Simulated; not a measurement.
# Which transitions make the dielectric constant of CdTe?

CdTe (space group F4̄3m, No. 216), a = 6.490 Å. The response was computed with PBEsol, for independent particles, on a mesh of 10 × 10 × 10 k-points with the bands interpolated in between, with Gaussian lines of 0.17 eV full width.

By the Kramers–Kronig relation, ε₂ at all energies fixes ε₁ at zero, which with the ions held still is ε∞.

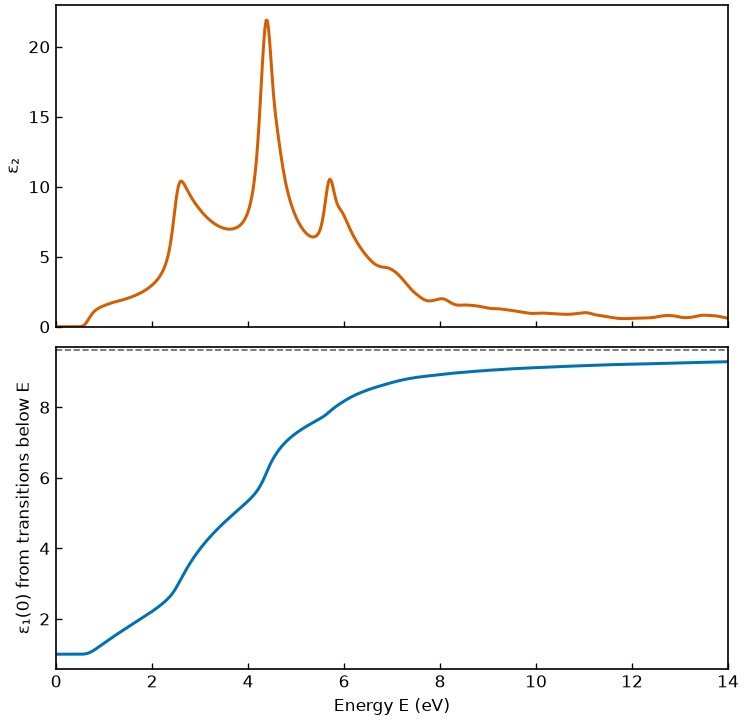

The lower curve adds up the transitions by ε₁(0) = 1 + (2/π) ∫ ε₂(E)/E dE, from zero to the energy on the axis. The dashed line marks where the run's own curve of ε₁ starts, 9.62. Half of what exceeds 1 is reached at 4.0 eV; transitions above 8 eV add 0.69. The integral ends at 9.29, so a small part comes from transitions beyond the plot. Weighted with E instead of 1/E, the same integral counts electrons: up to 14 eV it comes to 8.4 electrons for each CdTe.

Local fields, left out here, as a rule lower ε∞. The attraction between electron and hole is left out; it would move strength to lower energies. PBEsol as a rule gives too small a gap, while the missing spin–orbit coupling, sizeable for Te, as a rule widens it.

Measured cost: 17 s on 4 threads of Arm Neoverse V1, shared host (SCF, optical response and bands, PBEsol, CdTe, 2 atoms, k-mesh 6×6×6, cutoff 420 eV, dense mesh 10×10×10).
